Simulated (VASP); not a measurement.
# Lattice of CaCo2As2 across functionals and dispersion corrections, part 5 of 7

Aim: relax CaCo2As2 at several levels and hold each cell against experiment. The start is a computed cell from the Materials Project.

VASP 6.6.1, plane waves and PAW; the level of theory is named at each step.

Still holding for the runs below: The magnetic order is the lowest of the few collinear ones that converged above; longer or canted patterns were not tried.

So far. Step 7 (The orders side by side): The session goes on in the lowest magnetic state found: ferromagnetic. The next one lies 0.8 meV an atom higher. Differences this small don't decide the order on unrelaxed cells. Step 8 (Relaxation with LDA): It ends with a largest force of 0.009 eV/Å and a pressure of -0.06 GPa. The conventional cell has a = 3.903 and c = 10.042 Å. The largest moment is 0.49 μB.

## 9. Relaxation with PBEsol

This step: PBEsol, spin-polarised from a ferromagnetic start; plane waves and PAW (Ca_sv, Co, As) (VASP 6.6.1).

PBEsol restores the gradient expansion of exchange and is tuned for the cells of solids.

The input, INCAR:

```
SYSTEM = CaCo2As2
PREC = Accurate
ENCUT = 520
EDIFF = 1E-06
NELM = 100
ISMEAR = -1
SIGMA = 0.05
LREAL = .FALSE.
ALGO = Normal
GGA = PS
NBANDS = 28
ISPIN = 2
MAGMOM = 0.01 0.58 0.58 0.01 0.01
LASPH = .TRUE.
LMAXMIX = 4
LORBIT = 11
LWAVE = .FALSE.
LCHARG = .FALSE.
KPAR = 8
IBRION = 2
NSW = 60
ISIF = 3
EDIFFG = -0.01
```

The input, POSCAR:

```
CaCo2As2
1.0
   -2.0043614094      2.0043614094      5.0470084001
    2.0043614094     -2.0043614094      5.0470084001
    2.0043614094      2.0043614094     -5.0470084001
Ca Co As
1 2 2
Direct
    0.0000000000      0.0000000000      0.0000000000
    0.7500000000      0.2500000000      0.5000000000
    0.2500000000      0.7500000000      0.5000000000
    0.3634838400      0.3634838400      0.0000000000
    0.6365161600      0.6365161600      0.0000000000
```

The input, KPOINTS:

```
Automatic mesh
0
Gamma
8 8 8
0 0 0
```

The projector-augmented-wave data sets are Ca_sv, Co and As (PBE family, release 64).

Run with:

```sh
> mpirun -np 8 vasp_std
```

Log:

```text
[banner, memory and clock lines left out]
running    8 mpi-ranks, on    1 nodes
 distrk:  each k-point on    1 cores,    8 groups
 distr:  one band on    1 cores,    1 groups

 POSCAR found type information on POSCAR CaCoAs
 POSCAR found :  3 types and       5 ions
 [... a notice as in an earlier step ...]

 [... a notice as in an earlier step ...]

 LDA part: xc-table for (Slater+PW92), standard interpolation
 POSCAR, INCAR and KPOINTS ok, starting setup
 FFT: planning ... GRIDC
 FFT: planning ... GRID_SOFT
 FFT: planning ... GRID
 WAVECAR not read
 entering main loop
       N       E                     dE             d eps       ncg     rms          rms(c)
DAV:   1     0.282689944160E+03    0.28269E+03   -0.16790E+04  6608   0.142E+03
DAV:   2    -0.147624657779E+02   -0.29745E+03   -0.28701E+03  6660   0.340E+02
DAV:   3    -0.328932684491E+02   -0.18131E+02   -0.17540E+02  7948   0.959E+01
DAV:   4    -0.338584356507E+02   -0.96517E+00   -0.95252E+00 11656   0.183E+01
DAV:   5    -0.338759007326E+02   -0.17465E-01   -0.17435E-01  8624   0.210E+00    0.183E+01
DAV:   6    -0.444808099650E+02   -0.10605E+02   -0.94754E+01  8900   0.113E+02    0.312E+01
DAV:   7    -0.309179168142E+02    0.13563E+02   -0.33518E+01  8152   0.852E+01    0.431E+00
DAV:   8    -0.311242890916E+02   -0.20637E+00   -0.50305E+00 10004   0.136E+01    0.340E+00
DAV:   9    -0.310817388620E+02    0.42550E-01   -0.45393E-01 10316   0.712E+00    0.951E-01
DAV:  10    -0.310884726224E+02   -0.67338E-02   -0.34979E-02 10444   0.144E+00    0.261E-01
DAV:  11    -0.310885769484E+02   -0.10433E-03   -0.24811E-03 10188   0.407E-01    0.120E-01
DAV:  12    -0.310885756000E+02    0.13484E-05   -0.21076E-04  9440   0.130E-01    0.595E-02
DAV:  13    -0.310885844817E+02   -0.88817E-05   -0.78825E-05  9880   0.884E-02    0.303E-02
DAV:  14    -0.310885905536E+02   -0.60719E-05   -0.12125E-05  8892   0.370E-02    0.131E-02
DAV:  15    -0.310885903587E+02    0.19488E-06   -0.37313E-06  8392   0.177E-02
   1 F= -.31088590E+02 E0= -.31077174E+02  d E =-.310886E+02  mag=     1.3373
 curvature:   0.00 expect dE= 0.000E+00 dE for cont linesearch  0.000E+00
 trial: gam= 0.00000 g(F)=  0.202E-02 g(S)=  0.405E-01 ort = 0.000E+00 (trialstep = 0.100E+01)
 search vector abs. value=  0.426E-01
 bond charge predicted
       N       E                     dE             d eps       ncg     rms          rms(c)
DAV:   1    -0.315727306940E+02   -0.48414E+00   -0.72140E+00  7380   0.299E+01    0.584E+00
DAV:   2    -0.324913294191E+02   -0.91860E+00   -0.91623E+00  8752   0.391E+01    0.972E+00
DAV:   3    -0.311047444119E+02    0.13866E+01   -0.45606E+00  8336   0.302E+01    0.138E+00
DAV:   4    -0.311094539000E+02   -0.47095E-02   -0.33390E-01  8732   0.318E+00    0.943E-01
DAV:   5    -0.311015055717E+02    0.79483E-02   -0.36997E-02 11736   0.196E+00    0.363E-01
DAV:   6    -0.311015383311E+02   -0.32759E-04   -0.21668E-03  9912   0.321E-01    0.209E-01
DAV:   7    -0.311017743786E+02   -0.23605E-03   -0.45316E-04 12116   0.176E-01    0.127E-01
DAV:   8    -0.311018174011E+02   -0.43022E-04   -0.31220E-04 12000   0.147E-01    0.257E-02
DAV:   9    -0.311018178221E+02   -0.42105E-06   -0.21241E-05  7828   0.363E-02    0.101E-02
DAV:  10    -0.311018179265E+02   -0.10440E-06   -0.14805E-06  6652   0.121E-02
   2 F= -.31101818E+02 E0= -.31090649E+02  d E =-.132276E-01  mag=     1.2596
[...]
3 F= -.31104432E+02 E0= -.31093224E+02  d E =-.158421E-01  mag=     1.2805
[...]
4 F= -.31110975E+02 E0= -.31099512E+02  d E =-.654245E-02  mag=     1.2535
[...]
5 F= -.31111819E+02 E0= -.31100122E+02  d E =-.738674E-02  mag=     1.2377
[...]
6 F= -.31111858E+02 E0= -.31100164E+02  d E =-.391981E-04  mag=     1.2379
 trial-energy change:   -0.000039  1 .order   -0.000059   -0.000156    0.000038
 step:   0.6974(harm=  0.8393)  dis= 0.00036  next Energy=   -31.111865 (dE=-0.461E-04)
 bond charge predicted
       N       E                     dE             d eps       ncg     rms          rms(c)
DAV:   1    -0.311120550018E+02   -0.19658E-03   -0.29296E-03  7236   0.595E-01    0.114E-01
DAV:   2    -0.311124280126E+02   -0.37301E-03   -0.37698E-03  8684   0.807E-01    0.187E-01
DAV:   3    -0.311118728929E+02    0.55512E-03   -0.17437E-03  8580   0.571E-01    0.249E-02
DAV:   4    -0.311118671504E+02    0.57424E-05   -0.93724E-05  9488   0.515E-02    0.148E-02
DAV:   5    -0.311118656907E+02    0.14598E-05   -0.49226E-06  9128   0.237E-02    0.646E-03
DAV:   6    -0.311118656561E+02    0.34538E-07   -0.69591E-07  3832   0.795E-03
   7 F= -.31111866E+02 E0= -.31100169E+02  d E =-.464730E-04  mag=     1.2379
 curvature:  -0.23 expect dE=-0.103E-04 dE for cont linesearch -0.344E-06
 trial: gam= 0.40343 g(F)=  0.471E-05 g(S)=  0.405E-04 ort =-0.155E-04 (trialstep = 0.973E+00)
 search vector abs. value=  0.585E-04
 reached required accuracy - stopping structural energy minimisation
```

Wall time 8 min (8 MPI ranks of Intel Xeon Platinum 8375C at 2.90GHz (Ice Lake), shared host); peak memory 4.7 GiB; 64 min of CPU time.

OUTCAR, selected parts (step 9):

```text
   NELECT =      38.0000    total number of electrons

 E-fermi :   7.4014

 spin component 1
 k-point     1 :       0.0000    0.0000    0.0000
  band No.  band energies     occupation
    ...
     15       5.9181      1.00000
     16       6.2597      1.00000
     17       6.3882      1.00000
     18       6.3882      1.00000
     19       6.5631      1.00000
     20       7.9668      0.00001
     21       8.7476      0.00000
     22       8.7476      0.00000
     23      10.2368      0.00000
     24      11.2179      0.00000
    ...

 k-point     2 :       0.1250    0.0000   -0.0000
  band No.  band energies     occupation
    ...
     15       5.9249      1.00000
     16       6.1651      1.00000
     17       6.1759      1.00000
     18       6.2784      1.00000
     19       6.8495      0.99998
     20       7.5436      0.05493
     21       8.5658      0.00000
     22       9.0823      0.00000
     23      10.7484      0.00000
     24      11.1341      0.00000
    ...

  Total       -0.0452388     -0.0452388      0.0100860      0.0000000     -0.0000000      0.0000000
  in kB       -0.9184296     -0.9184296      0.2047637      0.0000000     -0.0000000      0.0000000
  external PRESSURE =      -0.5440318 kB  Pullay stress =       0.0000000 kB

 POSITION                                       TOTAL-FORCE (eV/Angst)
 -----------------------------------------------------------------------------------
      0.00000      0.00000      0.00000        -0.000000     -0.000000      0.000000
      0.00000      1.97854      2.51997        -0.000000     -0.000000     -0.000000
      1.97854      0.00000      2.51997        -0.000000     -0.000000      0.000000
      0.00000      0.00000      3.69238         0.000000      0.000000     -0.006989
      0.00000      0.00000      6.38749         0.000000      0.000000      0.006989
 -----------------------------------------------------------------------------------
    total drift:                                0.000000     -0.000000      0.000000

  FREE ENERGIE OF THE ION-ELECTRON SYSTEM (eV)
  ---------------------------------------------------
  free  energy   TOTEN  =       -31.1118656561 eV

  energy  without entropy=      -31.0884731253  energy(sigma->0) =      -31.10016939

 magnetization (x)
# of ion       s       p       d       tot
------------------------------------------
    1       -0.001   0.001   0.008   0.007
    2        0.009   0.000   0.598   0.607
    3        0.009   0.000   0.598   0.607
    4        0.002   0.005  -0.003   0.005
    5        0.002   0.005  -0.003   0.005
--------------------------------------------------
tot          0.021   0.012   1.197   1.231

[... 8 parts as in an earlier step ...]

[... 15 further parts left out ...]
```

CONTCAR:

```
CaCo2As2
   1.00000000000000
    -1.9785427370429056    1.9785427370429056    5.0399316031531614
     1.9785427370429056   -1.9785427370429056    5.0399316031531614
     1.9785427370429056    1.9785427370429056   -5.0399316031531614
  Ca              Co              As
     1     2     2
Direct
     0.0000000000000000    0.0000000000000000    0.0000000000000000
     0.7500000000000000    0.2500000000000000    0.5000000000000000
     0.2500000000000000    0.7500000000000000    0.5000000000000000
     0.3663122134468373    0.3663122134468373    0.0000000000000000
     0.6336877865531625    0.6336877865531625    0.0000000000000000
```

The PAW data sets were made with PBE, which is usual practice but a small mismatch for other functionals.

Step by step:

```
step  energy less that of the first step (eV)  largest force (eV/Å)  pressure (GPa)  volume (Å³)
   1                                   0.0000                0.1448           -2.25        81.10
   2                                  -0.0132                0.3712            1.47        78.46
   3                                  -0.0158                0.3056            0.39        79.19
   4                                  -0.0224                0.1034            0.19        78.95
   5                                  -0.0232                0.0016            0.12        78.82
   6                                  -0.0233                0.0100           -0.08        78.97
   7                                  -0.0233                0.0070           -0.05        78.92
```

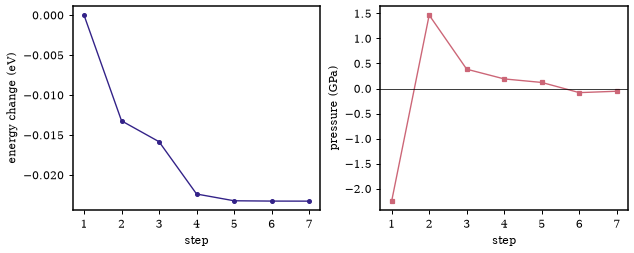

Energy and pressure along the relaxation.

```
conventional cell, symmetrised  before   after  change
                         a (Å)   4.009   3.957  -1.3 %
                         b (Å)   4.009   3.957  -1.3 %
                         c (Å)  10.094  10.080  -0.1 %
              volume (Å³/atom)   16.22   15.78  -2.7 %
```

The atoms that moved most (Å, as changes of fractional coordinates times the final cell):

```
atom     dx     dy      dz  length
 As4  0.000  0.000   0.029   0.029
 As5  0.000  0.000  -0.029   0.029
```

Final coordinates:

```xyz
5
Lattice="-1.9785 1.9785 5.0399 1.9785 -1.9785 5.0399 1.9785 1.9785 -5.0399" Properties=species:S:1:pos:R:3 pbc="T T T"
Ca    0.0000    0.0000    0.0000
Co    0.0000    1.9785    2.5200
Co    1.9785    0.0000    2.5200
As    0.0000    0.0000    3.6924
As    0.0000    0.0000    6.3875
```

Numbers from this step:

```
free energy (TOTEN)                               : -31.11 eV
energy at zero smearing                           : -31.10 eV
Fermi energy                                      : 7.401 eV
pressure                                          : -0.05440 GPa
moment of the cell, from the last line of the log : 1.238 μB
SCF cycles over all ionic steps                   : 61
```

Spin moment in the PAW sphere by atom:

```
atom  spin moment in the PAW sphere (μB)
 Ca1                               0.007
 Co2                               0.607
 Co3                               0.607
 As4                               0.005
 As5                               0.005
```

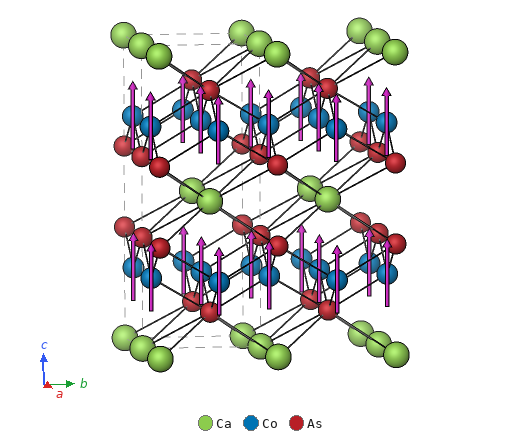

Spin moment in the PAW sphere as arrows, the longest 0.607 μB. Up and down stand for the sign. Arrows give size and sign along the axis of quantisation, drawn up and down the page. 2×2×1 conventional cells are drawn. Some periodic images of atoms are drawn too.

It ends at 15.78 Å³/atom, -2.7 % from the start, with -0.05 GPa left. The conventional cell has a = 3.957 and c = 10.080 Å. The largest moment is 0.61 μB.

## 10. Relaxation with r2SCAN

This step: r2SCAN, spin-polarised from a ferromagnetic start; plane waves and PAW (Ca_sv, Co, As) (VASP 6.6.1).

r2SCAN adds the kinetic-energy density, costs more than a GGA and is run with LASPH.

INCAR, as its differences from that of step 9:

```diff
@@ -9,3 +9,4 @@
 ALGO = Normal
-GGA = PS
+METAGGA = R2SCAN
+LASPH = .TRUE.
 NBANDS = 28
@@ -13,3 +14,2 @@
 MAGMOM = 0.01 0.58 0.58 0.01 0.01
-LASPH = .TRUE.
 LMAXMIX = 4
```

POSCAR is that of step 9.

KPOINTS is that of step 9.

Run with:

```sh
> mpirun -np 8 vasp_std
```

Log:

```text
[banner, memory and clock lines left out]
running    8 mpi-ranks, on    1 nodes
[...]
[... a notice as in an earlier step ...]

 [... a notice as in an earlier step ...]

 LDA part: xc-table for (None), standard interpolation
 POSCAR, INCAR and KPOINTS ok, starting setup
[...]
entering main loop
       N       E                     dE             d eps       ncg     rms          rms(c)
DAV:   1     0.253046821904E+03    0.25305E+03   -0.17325E+04  6608   0.146E+03
DAV:   2    -0.544820456843E+02   -0.30753E+03   -0.29678E+03  6664   0.351E+02
DAV:   3    -0.736967958170E+02   -0.19215E+02   -0.18595E+02  7924   0.101E+02
DAV:   4    -0.747954459347E+02   -0.10987E+01   -0.10811E+01 12024   0.192E+01
[...]
DAV:  10    -0.659984250897E+02   -0.99190E-02   -0.95676E-02  9712   0.341E+00    0.476E-01
DAV:  11    -0.659995440283E+02   -0.11189E-02   -0.10534E-02  9524   0.910E-01    0.180E-01
DAV:  12    -0.659999573578E+02   -0.41333E-03   -0.10874E-03  9912   0.281E-01    0.849E-02
[...]
DAV:   2    -0.660061541125E+02   -0.34045E-02   -0.45454E-02  8616   0.292E+00    0.615E-01
DAV:   3    -0.660001348451E+02    0.60193E-02   -0.18146E-02  8540   0.190E+00    0.905E-02
DAV:   4    -0.660001213852E+02    0.13460E-04   -0.11216E-03  9260   0.198E-01    0.638E-02
   2 F= -.66000072E+02 E0= -.65991697E+02  d E =0.278601E-05  mag=     1.6618
 trial-energy change:    0.000003  1 .order   -0.000012   -0.000237    0.000213
 step:   0.4773(harm=  0.5270)  dis= 0.00030  next Energy=   -66.000130 (dE=-0.550E-04)
[...]
N       E                     dE             d eps       ncg     rms          rms(c)
DAV:   1    -0.660008572949E+02   -0.78428E-03   -0.11624E-02  7088   0.124E+00    0.224E-01
DAV:   2    -0.660017918583E+02   -0.93456E-03   -0.12453E-02  8596   0.153E+00    0.322E-01
DAV:   3    -0.660001347149E+02    0.16571E-02   -0.49571E-03  8488   0.101E+00    0.470E-02
DAV:   4    -0.660001336767E+02    0.10382E-05   -0.31613E-04  9240   0.106E-01    0.346E-02
DAV:   5    -0.660001255049E+02    0.81718E-05   -0.28634E-05 10468   0.607E-02    0.145E-02
DAV:   6    -0.660001258041E+02   -0.29911E-06   -0.38043E-06  7744   0.195E-02
   3 F= -.66000126E+02 E0= -.65991746E+02  d E =-.507726E-04  mag=     1.6597
[...]
reached required accuracy - stopping structural energy minimisation
```

Run time: 11 min. Hardware: 8 MPI ranks; peak memory 4.9 GiB.

Parts of OUTCAR (step 10):

```text
  Total       -0.0284811     -0.0284811     -0.0135281      0.0000000      0.0000000     -0.0000000
  in kB       -0.5619505     -0.5619505     -0.2669179      0.0000000      0.0000000     -0.0000000
  external PRESSURE =      -0.4636063 kB  Pullay stress =       0.0000000 kB

 POSITION                                       TOTAL-FORCE (eV/Angst)
 -----------------------------------------------------------------------------------
      0.00000      0.00000      0.00000        -0.000000     -0.000000      0.000000
      0.00000      2.00513      2.52460        -0.000000     -0.000000      0.000000
      2.00513      0.00000      2.52460        -0.000000     -0.000000      0.000000
      0.00000      0.00000      3.67091         0.000000      0.000000     -0.001882
      0.00000      0.00000      6.42749         0.000000      0.000000      0.001882
 -----------------------------------------------------------------------------------
    total drift:                                0.000000     -0.000000      0.000000

  FREE ENERGIE OF THE ION-ELECTRON SYSTEM (eV)
  ---------------------------------------------------
  free  energy   TOTEN  =       -66.0001258041 eV

  energy  without entropy=      -65.9833652611  energy(sigma->0) =      -65.99174553

 magnetization (x)
# of ion       s       p       d       tot
------------------------------------------
    1       -0.001   0.000   0.005   0.004
    2        0.012  -0.002   0.847   0.857
    3        0.012  -0.002   0.847   0.857
    4        0.006   0.004  -0.007   0.002
    5        0.006   0.004  -0.007   0.002
--------------------------------------------------
tot          0.035   0.003   1.684   1.723

[... 2 parts as in an earlier step ...]

[... 2 further parts left out ...]
[key lines of the parts left out:]
E-fermi :   7.1982
```

Little changed from the start: no atom moved by 0.005 Å and no cell edge by 0.1 %.

Spin moment in the PAW sphere by atom:

```
atom  spin moment in the PAW sphere (μB)
 Ca1                               0.004
 Co2                               0.857
 Co3                               0.857
 As4                               0.002
 As5                               0.002
```

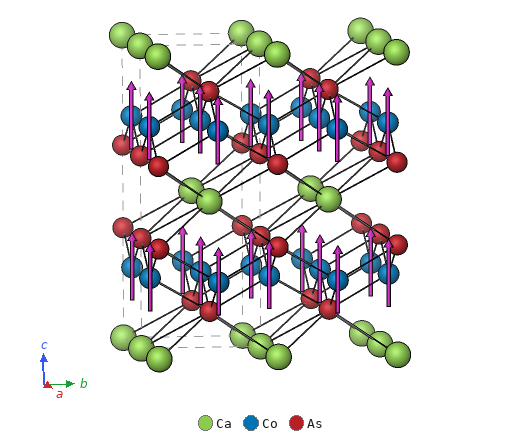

Spin moment in the PAW sphere as arrows, the longest 0.857 μB. Up and down stand for the sign. Arrows give size and sign along the axis of quantisation, drawn up and down the page. 2×2×1 conventional cells are drawn. Some periodic images of atoms are drawn too.

It ends at 16.24 Å³/atom, +0.1 % from the start, with -0.05 GPa left. The conventional cell has a = 4.010 and c = 10.098 Å. The largest moment is 0.86 μB.

(Part 5 of 7 ends here.)

[Lines on the potential files, build, host, timing and source positions are cut from VASP's logs without a mark.]

[Logs are printed without paths, hosts, clocks, repeated set-up lines and the standing remarks that a program may print on its own settings, such as how far it seeks lower states.]

[Hosts, paths, dates, database ids (printed as entryN), source tags and the programs' standing remarks are cut or masked in the printed files.]

[A measured line is paired with the nearest computed mode of its activity, which favours agreement.]

[In band tables of VASP the shares of atoms and orbitals are scaled to a sum of 1 inside the atoms' spheres.]
